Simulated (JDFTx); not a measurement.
## Band-structure run of BaTe

System: BaTe (Fm-3m, 2 atoms in the cell).
Method: Kohn-Sham DFT of a periodic cell, PBEsol, PseudoDojo-SR-PBEsol-0.4.1-standard, no spin polarisation (JDFTx 1.7.0 (patched build)).

The structure derives from an entry of the Crystallography Open Database.

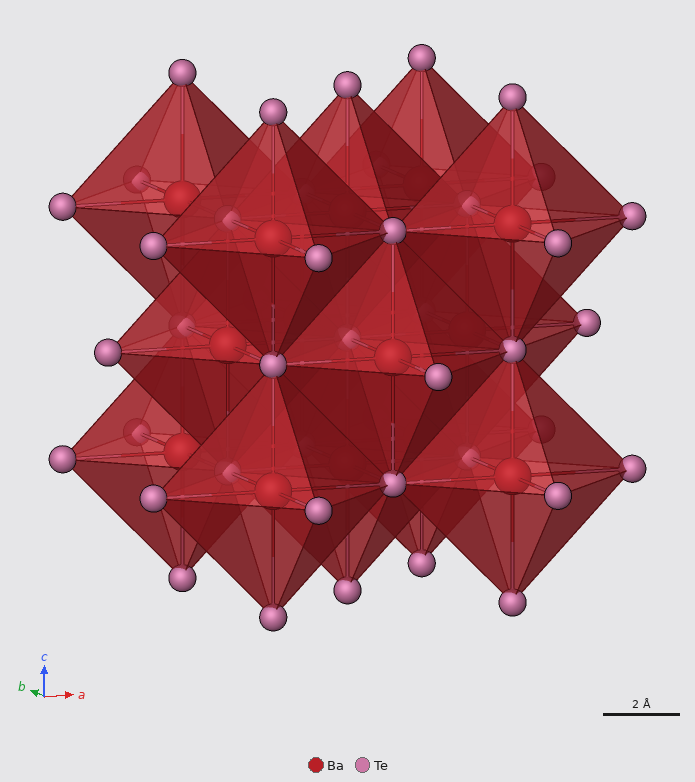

The input geometry (polyhedral view of the cell 4 times as large as that of the calculation, set on its symmetry axes, seen slightly off an axis; polyhedra are completed across the faces of the cell). An atom can appear more than once, as a periodic image.

## Input
```
include BaTe.lattice
coords-type Lattice
include BaTe.ionpos

ion-species pseudo/Ba.upf
ion-species pseudo/Te.upf
elec-cutoff 40 320
elec-ex-corr gga-PBEsol
elec-smearing Fermi 0.0018374661
elec-n-bands 19
electronic-minimize nIterations 30 energyDiffThreshold 1e-06
davidson-band-ratio 1.3
forces-output-coords Cartesian
include path.kpoints
symmetries none
fix-electron-density run.$VAR

dump-name bands.$VAR
dump End Ecomponents EigStats BandEigs Kpoints Forces
```

## File BaTe.lattice
```
lattice \
    0.0000000000     6.4439660850     6.4439660850 \
    6.4439660850     0.0000000000     6.4439660850 \
    6.4439660850     6.4439660850     0.0000000000
```

## File BaTe.ionpos
```
ion Ba     0.0000000000     0.0000000000     0.0000000000 1
ion Te     0.5000000000     0.5000000000     0.5000000000 1
```

## File path.kpoints
```
kpoint +0.0000000000 +0.0000000000 +0.0000000000 0.020000000000
kpoint +0.0714285714 +0.0000000000 +0.0714285714 0.020000000000
kpoint +0.1428571429 +0.0000000000 +0.1428571429 0.020000000000
kpoint +0.2142857143 +0.0000000000 +0.2142857143 0.020000000000
kpoint +0.2857142857 +0.0000000000 +0.2857142857 0.020000000000
kpoint +0.3571428571 +0.0000000000 +0.3571428571 0.020000000000
kpoint +0.4285714286 +0.0000000000 +0.4285714286 0.020000000000
kpoint +0.5000000000 +0.0000000000 +0.5000000000 0.020000000000
kpoint +0.5000000000 +0.0833333333 +0.5833333333 0.020000000000
kpoint +0.5000000000 +0.1666666667 +0.6666666667 0.020000000000
kpoint +0.5000000000 +0.2500000000 +0.7500000000 0.020000000000
kpoint +0.4375000000 +0.3125000000 +0.7500000000 0.020000000000
kpoint +0.3750000000 +0.3750000000 +0.7500000000 0.020000000000
kpoint +0.3281250000 +0.3281250000 +0.6562500000 0.020000000000
kpoint +0.2812500000 +0.2812500000 +0.5625000000 0.020000000000
kpoint +0.2343750000 +0.2343750000 +0.4687500000 0.020000000000
kpoint +0.1875000000 +0.1875000000 +0.3750000000 0.020000000000
kpoint +0.1406250000 +0.1406250000 +0.2812500000 0.020000000000
kpoint +0.0937500000 +0.0937500000 +0.1875000000 0.020000000000
kpoint +0.0468750000 +0.0468750000 +0.0937500000 0.020000000000
kpoint +0.0000000000 +0.0000000000 +0.0000000000 0.020000000000
kpoint +0.0833333333 +0.0833333333 +0.0833333333 0.020000000000
kpoint +0.1666666667 +0.1666666667 +0.1666666667 0.020000000000
kpoint +0.2500000000 +0.2500000000 +0.2500000000 0.020000000000
kpoint +0.3333333333 +0.3333333333 +0.3333333333 0.020000000000
kpoint +0.4166666667 +0.4166666667 +0.4166666667 0.020000000000
kpoint +0.5000000000 +0.5000000000 +0.5000000000 0.020000000000
kpoint +0.5250000000 +0.4500000000 +0.5250000000 0.020000000000
kpoint +0.5500000000 +0.4000000000 +0.5500000000 0.020000000000
kpoint +0.5750000000 +0.3500000000 +0.5750000000 0.020000000000
kpoint +0.6000000000 +0.3000000000 +0.6000000000 0.020000000000
kpoint +0.6250000000 +0.2500000000 +0.6250000000 0.020000000000
kpoint +0.5625000000 +0.2500000000 +0.6875000000 0.020000000000
kpoint +0.5000000000 +0.2500000000 +0.7500000000 0.020000000000
kpoint +0.5000000000 +0.2916666667 +0.7083333333 0.020000000000
kpoint +0.5000000000 +0.3333333333 +0.6666666667 0.020000000000
kpoint +0.5000000000 +0.3750000000 +0.6250000000 0.020000000000
kpoint +0.5000000000 +0.4166666667 +0.5833333333 0.020000000000
kpoint +0.5000000000 +0.4583333333 +0.5416666667 0.020000000000
kpoint +0.5000000000 +0.5000000000 +0.5000000000 0.020000000000
kpoint +0.4791666667 +0.4791666667 +0.5416666667 0.020000000000
kpoint +0.4583333333 +0.4583333333 +0.5833333333 0.020000000000
kpoint +0.4375000000 +0.4375000000 +0.6250000000 0.020000000000
kpoint +0.4166666667 +0.4166666667 +0.6666666667 0.020000000000
kpoint +0.3958333333 +0.3958333333 +0.7083333333 0.020000000000
kpoint +0.3750000000 +0.3750000000 +0.7500000000 0.020000000000
kpoint +0.6250000000 +0.2500000000 +0.6250000000 0.020000000000
kpoint +0.5833333333 +0.1666666667 +0.5833333333 0.020000000000
kpoint +0.5416666667 +0.0833333333 +0.5416666667 0.020000000000
kpoint +0.5000000000 +0.0000000000 +0.5000000000 0.020000000000
```

Launch command:
```bash
jdftx -c 1 -i bands.in -o bands.out
```

## Log
```
*************** JDFTx 1.7.0 (patched build) ***************

Input parsed successfully to the following command list (including defaults):
[... the input with its defaults ...]

---------- Initializing the Grid ----------
R =
[            0      6.44397      6.44397  ]
[      6.44397            0      6.44397  ]
[      6.44397      6.44397            0  ]
unit cell volume = 535.168
G =
[  -0.487525   0.487525   0.487525  ]
[   0.487525  -0.487525   0.487525  ]
[   0.487525   0.487525  -0.487525  ]
Minimum fftbox size, Smin = [  76  76  76  ]
Chosen fftbox size, S = [  80  80  80  ]

---------- Initializing tighter grid for wavefunction operations ----------
R =
[            0      6.44397      6.44397  ]
[      6.44397            0      6.44397  ]
[      6.44397      6.44397            0  ]
unit cell volume = 535.168
G =
[  -0.487525   0.487525   0.487525  ]
[   0.487525  -0.487525   0.487525  ]
[   0.487525   0.487525  -0.487525  ]
Minimum fftbox size, Smin = [  52  52  52  ]
Chosen fftbox size, S = [  54  54  54  ]

---------- Exchange Correlation functional ----------
Initalized PBEsol GGA exchange.
Initalized PBEsol GGA correlation.

---------- Setting up pseudopotentials ----------
Width of ionic core gaussian charges (only for fluid interactions / plotting) set to 0

Reading pseudopotential file 'pseudo/Ba.upf':
  'Ba' pseudopotential, 'PBESOL' functional
  Generated using ONCVPSP code by D. R. Hamann
  10 valence electrons, 3 orbitals, 6 projectors, 1001 radial grid points, with lMax = 2
    5S    l: 0   occupation:  2.0   eigenvalue: -1.238581
    5P    l: 1   occupation:  6.0   eigenvalue: -0.688736
    6S    l: 0   occupation:  2.0   eigenvalue: -0.119319
  Core radius for overlap checks: 2.08 bohrs.

Reading pseudopotential file 'pseudo/Te.upf':
  'Te' pseudopotential, 'PBESOL' functional
  Generated using ONCVPSP code by D. R. Hamann
  16 valence electrons, 3 orbitals, 6 projectors, 1001 radial grid points, with lMax = 2
    4D    l: 2   occupation: 10.0   eigenvalue: -1.528329
    5S    l: 0   occupation:  2.0   eigenvalue: -0.556831
    5P    l: 1   occupation:  4.0   eigenvalue: -0.219319
  Core radius for overlap checks: 2.04 bohrs.

Initialized 2 species with 2 total atoms.

Folded 50 k-points by 1x1x1 to 50 k-points.

---------- Setting up k-points, bands, fillings ----------
No reducable k-points.
Computing the number of bands and number of electrons
Calculating initial fillings.
nElectrons:  26.000000   nBands: 19   nStates: 50

----- Setting up reduced wavefunction bases (one per k-point) -----
average nbasis = 6462.360 , ideal nbasis = 6466.566

---------- Setting up ewald sum ----------
Optimum gaussian width for ewald sums = 2.926738 bohr.
Real space sum over 1331 unit cells with max indices [  5  5  5  ]
Reciprocal space sum over 2197 terms with max indices [  6  6  6  ]

---------- Allocating electronic variables ----------
Reading n from file 'run.n' ... done
Initializing wave functions:  linear combination of atomic orbitals
Note: number of bands (19) exceeds available atomic orbitals (14)

----------- Band structure minimization -------------
Minimization will be done independently for each quantum number.

---- Minimization of quantum number:     0  [ +0.0000000 +0.0000000 +0.0000000 ]  0.040000000 ----
BandDavidson: Iter:   0  Eband: -0.059587103204746
BandDavidson: Iter:   1  Eband: -0.107728668130284  dEband: -4.814156e-02
BandDavidson: Iter:   2  Eband: -0.125731359000049  dEband: -1.800269e-02
BandDavidson: Iter:   3  Eband: -0.130742706631477  dEband: -5.011348e-03
[... 697 lines of inner loops ...]
BandDavidson: Iter:  10  Eband: -0.120377372517394  dEband: -1.927424e-06
BandDavidson: Iter:  11  Eband: -0.120378232496759  dEband: -8.599794e-07
BandDavidson: Converged (dEband<1.000000e-06)
	FillingsUpdate:  mu: +0.293166256  nElectrons: 26.000000

Dumping 'bands.eigStats' ...
	eMin: -1.018747 at state 49 ( [ +0.500000 +0.000000 +0.500000 ] spin 0 )
	HOMO: +0.268565 at state 20 ( [ +0.000000 +0.000000 +0.000000 ] spin 0 )
	mu  : +0.293166
	LUMO: +0.315722 at state 7 ( [ +0.500000 +0.000000 +0.500000 ] spin 0 )
	eMax: +0.587438 at state 33 ( [ +0.500000 +0.250000 -0.250000 ] spin 0 )
	HOMO-LUMO gap: +0.047157
	Optical gap  : +0.060807 at state 7 ( [ +0.500000 +0.000000 +0.500000 ] spin 0 )
Done!
```

## Summary

- outcome: converged
- space group (tolerance 0.01 Å): Fm-3m (225)
- electrons treated: 26
- gap on the band path: 1.28 eV
- hardware: 1 thread of Intel Xeon (Sapphire Rapids), 32 GiB of memory available, shared host
- wall time: 56 s
- peak memory: 0.22 GiB
